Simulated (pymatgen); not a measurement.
# Neutron powder lines of LaCuSeO

LaCuSeO is tetragonal, space group P4/nmm (No. 129). What is shown is a simulation from the crystal structure: neutrons of 1.622 Å, from 10° to 75°, kinematic theory, B factors of 0.2 to 0.3 Å². Lines under 0.5 % of the strongest are left out.

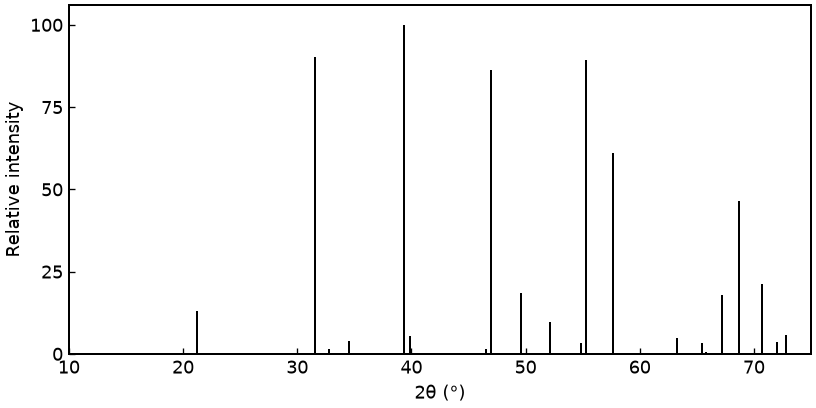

**Where would the line at 31.52° stand with neutrons of 2.4 Å?** The spacing stays at 2.986 Å, so sin θ = 2.4 / (2 × 2.986) = 0.4019 and 2θ = 47.4°.

**Which spacing of lattice planes gives the strongest line?** d = λ / (2 sin θ) = 1.6220 / (2 × sin 19.690°) = 2.407 Å; the planes are (112).

**(200) stands at 47.01° and (006) at 67.16°. What are a and c of this tetragonal cell?** (200) gives a = d√(h² + k²) = 2.034 × 2.000 = 4.07 Å; (006) gives c = 6d = 6 × 1.466 = 8.80 Å.

The run (pymatgen, neutron powder pattern, LaCuSeO) took 1.7 s on 1 thread of Arm Neoverse V1, shared host.
